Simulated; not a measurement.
## Run report: Sn$_{3}$Se, single-point calculation

Sn$_{3}$Se (Cmmm, 4 atoms in the cell), computed with DFT PBEsol, scalar-relativistic, plane waves, PAW, no spin polarisation.

The structure derives from a Materials Project entry. It belongs to a series of runs on one base structure; here: strain -0.0100 x Voigt [0, 0, 0, 1, 0, 0], atoms carried along.

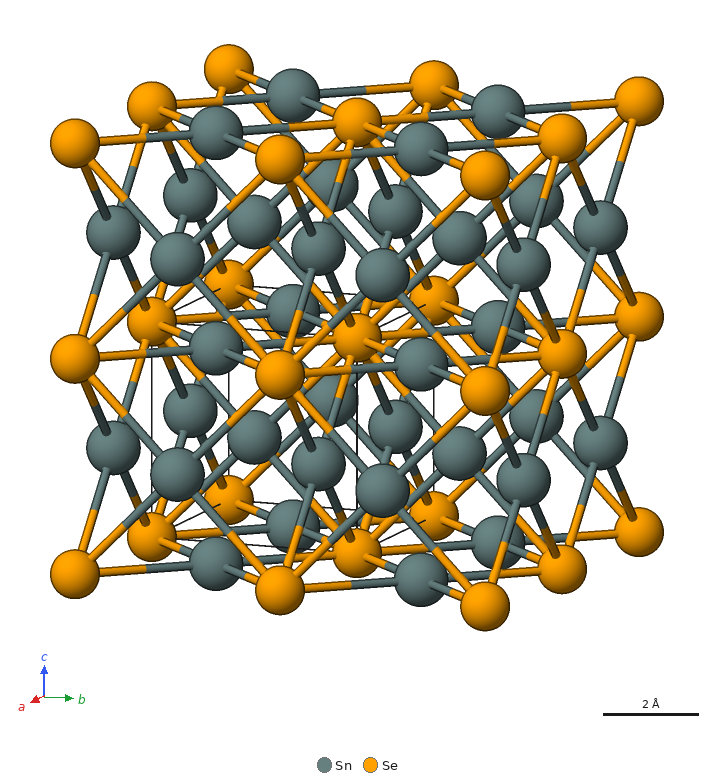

The structure (ball-and-stick view of the cell of the calculation, repeated 2 × 2 × 2, seen slightly off an axis). An atom can appear more than once, as a periodic image.

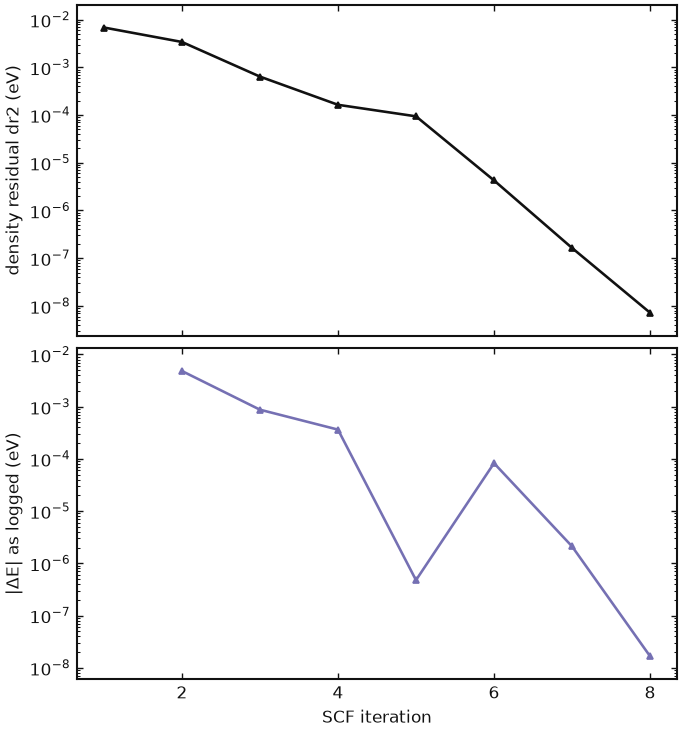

Convergence of the self-consistent field: density residual dr2 and size of the energy change against the SCF iteration. The residual falls at every step.

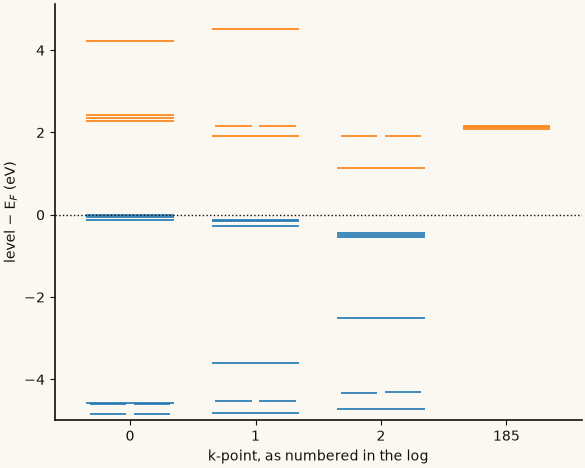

Kohn–Sham levels near the Fermi level (dotted) at the few k-points that the log prints; levels within 0.02 eV of each other stand side by side. The system is metallic on the full mesh.

These pictures come from the run below.

The input:
```yaml
crystal:
  lattice:
    - [4.6596124226, 0.0, 0.0]
    - [0.0, 4.6596124226, -0.0232980621]
    - [0.0, -0.0232980621, 4.6596124226]
  atoms:
    - { symbol: Sn, position: [0.0, 0.5, 0.5] }
    - { symbol: Sn, position: [0.5, 0.0, 0.5] }
    - { symbol: Sn, position: [0.5, 0.5, 0.0] }
    - { symbol: Se, position: [0.0, 0.0, 0.0] }
basis:
  ecutwfc: 420
kpoints:
  mp_grid: { grid: [10, 10, 10] }
hamiltonian:
  xc: pbesol
scf:
  occupations: { method: gaussian, width: 0.15 }
output:
  forces: true
  stress: true
  eigenvalues: true
```

Run as:
```bash
dft run input.yaml --threads 1 --pin off --max-ram 2560MiB --backend cpu --events-out ev --progress --plain --runs-dir out
```

Log:
```
Engine: dft, x86_64-unknown-linux-gnu
Pseudopotentials: kind: paw
Pseudopotential: Sn, paw, valence charge 14, recommended cutoff 420 eV (normal), Sn.paw
Pseudopotential: Se, paw, valence charge 16, recommended cutoff 420 eV (normal), Se.paw
Functional definition: PBEsol
  exchange = pbesol_x
  correlation = pbesol_c
Crystal: 4 atoms, lattice volume = 101.167 Å³
Basis set: ecut = 420 eV, 1947 PW (Γ), exchange–correlation on 64×64×64 points (8 copies of the dense FFT grid, shifted against one another)
Bands: 35, of which v1, the nominal top of the filled ones, is band 29 counted from 1 (28 counted from 0)
Symmetry: 8 space group operations
Space group: Cmmm (ITA 65), of the structure as read, at distance tolerance 4.7e-5 Å
k-points: 186 of 1000
Non-local potential: Sn, projectors of the file, l = 0: 2, l = 1: 2, l = 2: 2, l = 3: 2
Non-local potential: Se, projectors of the file, l = 0: 2, l = 1: 2, l = 2: 3, l = 3: 1
PAW form: soft (Blöchl's): semilocal exchange-correlation on the pseudo side does not see the compensation charge
PAW frozen core: Sn, regenerated for the run's functional, and the local potential with it (the file was generated under x = pbe(κ = 0.804, μ = 0.2195149727645171), c = pbe(β = 0.06672455060314922))
PAW frozen core: Se, regenerated for the run's functional, and the local potential with it (the file was generated under x = pbe(κ = 0.804, μ = 0.2195149727645171), c = pbe(β = 0.06672455060314922))
PAW one-centre angular grid: Sn, 590 points (default); XC on 64 Gauss nodes
PAW one-centre angular grid: Se, 590 points (default); XC on 64 Gauss nodes
Initial density: superposition of atomic densities (neutral atoms: chi_scale 0, normalization atom), corrected by the library's trained network
Initial wavefunctions: pseudopotential atomic-orbital guess
Functional: x = pbesol(κ = 0.804, μ = 0.12345679012345678), c = pbesol(β = 0.046)
SCF iter   1: F=—  HF=-23273.498298 eV  |F-HF|=—  |Δ(HF+E_count)|=         —  Δρ=2.71e-3  dr2=6.83e-3  ethr=1.77e-3  ⟨swp⟩=6.9  Hψ=27090  notcnv=0
preconditioner: auto → Kerker (q_TF=auto, 2.487 Å⁻¹)  [metal: Δε(μ)=0.006 eV  Ē_g=17.915 eV  σ=0.150 eV  W_gap=0.02  n_scr=26 (ndim 8)  ℏωp=25.6 eV  f_vac=0.000  D(μ)=2.75/eV (n_scr^D=18)]
SCF iter   2: F=—  HF=-23273.493467 eV  |F-HF|=—  |Δ(HF+E_count)|=   4.83e-3  Δρ=1.88e-3  dr2=3.40e-3  ethr=1.18e-5  ⟨swp⟩=2.6  Hψ=12334  notcnv=0  defer=1
SCF iter   3: F=—  HF=-23273.492592 eV  |F-HF|=—  |Δ(HF+E_count)|=   8.76e-4  Δρ=9.18e-4  dr2=6.39e-4  ethr=5.86e-6  ⟨swp⟩=2.0  Hψ=10846  notcnv=0  defer=1
SCF iter   4: F=—  HF=-23273.492228 eV  |F-HF|=—  |Δ(HF+E_count)|=   3.64e-4  Δρ=3.62e-4  dr2=1.64e-4  ethr=1.10e-6  ⟨swp⟩=2.0  Hψ=10991  notcnv=0  defer=1
SCF iter   5: F=—  HF=-23273.492227 eV  |F-HF|=—  |Δ(HF+E_count)|=   4.76e-7  Δρ=3.88e-4  dr2=9.40e-5  ethr=2.83e-7  ⟨swp⟩=2.0  Hψ=10855  notcnv=0  defer=1
SCF iter   6: F=—  HF=-23273.492144 eV  |F-HF|=—  |Δ(HF+E_count)|=   8.28e-5  Δρ=6.83e-5  dr2=4.27e-6  ethr=1.62e-7  ⟨swp⟩=2.0  Hψ=10799  notcnv=0  defer=1
SCF iter   7: F=—  HF=-23273.492142 eV  |F-HF|=—  |Δ(HF+E_count)|=   2.11e-6  Δρ=9.07e-6  dr2=1.64e-7  ethr=7.37e-9  ⟨swp⟩=2.0  Hψ=10847  notcnv=0  defer=1
SCF iter   8: F=-23273.492142 eV  HF=-23273.492142 eV  |F-HF|=2.51e-9  |Δ(HF+E_count)|=   1.66e-8  Δρ=2.15e-6  dr2=7.20e-9  ethr=1.72e-10  ⟨swp⟩=7.7  Hψ=24495  notcnv=0
SCF 1 converged in 8 iterations: F = -23273.492142 eV  dr2 = 7.20e-9
  greatest PAW one-centre occupation: 1.000 electrons in one spin orbital (limit 2), on the Se atom at site 3 (counted from 0), in its partial waves of l = 2
SCF converged after 8 iterations
Free energy (F): -23273.492142 eV
Harris-Foulkes:  -23273.492142 eV  (|F-HF|=2.51e-9)
Internal energy: -23273.460937 eV  (E = F + TS)
E sigma→0 (E₀):  -23273.476539 eV
Entropy (-TS):   -0.031205 eV (-7.801 meV/atom)
Fermi energy:    11.089646 eV
--- Per-component energies (eV) ---
  E_band       = -584.154556
  E_kinetic    = 677.079352
  E_local      = -4649.118251  (includes V_loc(G=0)·N_el)
  E_nonlocal   = -684.939151
  E_hartree    = 2649.641977
  E_xc         = -1243.211634
  E_vxc        = -390.846278  (∫ρ·V_xc dr)
  E_paw        = -14056.420631  (= ΣΔE_a)
  E_vpaw       = -835.612871  (= ΣTr[D̂ρ^β])
  E_aug_tail   = -0.000648  (compensation charges beyond the density's cutoff)
  E_ewald      = -5968.354922
  E_core_change = 1.862970  (= ΣΔE_core)
  E_smearing   = -0.031205  (= −TS)
  E_closure    = 0.000000  (closes the sum)
  Σ components = -23273.492142   (vs F -23273.492142, Δ=0.00e0)
--- Forces (eV/Å), atoms counted from 1 ---
  atom   1  Sn     0.00000000     0.00000000     0.00000000
  atom   2  Sn     0.00000000     0.00000000    -0.00000000
  atom   3  Sn     0.00000000    -0.00000000     0.00000000
  atom   4  Se     0.00000000     0.00000000     0.00000000
  max |Σ_I F_I| component: 5.52e-30 eV/Å
--- Stress (GPa, compression-positive) ---
       -0.033339      -0.000000      -0.000000
       -0.000000      -0.026940      -0.007109
        0.000000      -0.007109      -0.026940
  P = ⅓ Tr σ = -0.0291 GPa (-0.291 kbar)
--- Band table (eV; the first three rows and the last of 186) ---
  k-point 0: bands = ["-37.0805", "-37.0803", "-37.0791", "-37.0781", "-37.0778", "-10.6700", "-10.6695", "-10.6679", "-10.6260", "-10.6259", "-10.6182", "-10.5451", "-10.5432", "-10.5414", "-10.4669", "-10.4377", "-10.4375", "-10.3827", "-10.3822", "-10.3818", "-2.7377", "1.8576", "6.2434", "6.2445", "6.4888", "6.5023", "6.5154", "10.9642", "11.0304", "11.0945", "13.3650", "13.4339", "13.5048", "15.3123", "16.5627"]
  k-point 1: bands = ["-37.0805", "-37.0803", "-37.0791", "-37.0781", "-37.0778", "-10.6680", "-10.6634", "-10.6626", "-10.6255", "-10.6223", "-10.6139", "-10.5457", "-10.5433", "-10.5420", "-10.4701", "-10.4411", "-10.4375", "-10.3894", "-10.3893", "-10.3822", "-2.7044", "1.8180", "5.4049", "6.2793", "6.5705", "6.5708", "7.4887", "10.8279", "10.9334", "10.9700", "12.9979", "13.2356", "13.2513", "15.6036", "16.6969"]
  k-point 2: bands = ["-37.0805", "-37.0803", "-37.0791", "-37.0781", "-37.0778", "-10.6646", "-10.6457", "-10.6452", "-10.6242", "-10.6121", "-10.6018", "-10.5481", "-10.5433", "-10.5429", "-10.4793", "-10.4511", "-10.4372", "-10.4097", "-10.4097", "-10.3822", "-2.6124", "1.6936", "4.6723", "6.3791", "6.7701", "6.7719", "8.5888", "10.5462", "10.5893", "10.6487", "12.2205", "13.0011", "13.0033", "16.2409", "16.5295"]
  k-point 185: bands = ["-37.0805", "-37.0803", "-37.0790", "-37.0781", "-37.0778", "-10.6413", "-10.6272", "-10.6233", "-10.6198", "-10.5943", "-10.5916", "-10.5888", "-10.5248", "-10.5247", "-10.4628", "-10.4606", "-10.4587", "-10.4279", "-10.4258", "-10.4234", "-1.8630", "4.0799", "4.1351", "4.1897", "5.5101", "5.5140", "5.5180", "6.0770", "13.1730", "13.2147", "13.2581", "17.2360", "17.2613", "17.5247", "17.5247"]
```

Results in brief:

| quantity | value |
| --- | --- |
| outcome | converged |
| space group (tolerance 0.01 Å) | Cmmm (65) |
| electrons treated | 58 |
| free energy | −23273.4921 eV |
| Fermi energy | 11.090 eV |
| gap on the k-point mesh | none (metallic) |
| pressure | −0.03 GPa |
| largest force (length of the vector) | under 0.001 eV/Å |
| hardware | 1 thread of Intel Xeon @ 2.50GHz (Skylake/Cascade Lake), 189 GiB of memory available, shared host |
| wall time | 74 s |
| peak memory | 0.7 GiB |
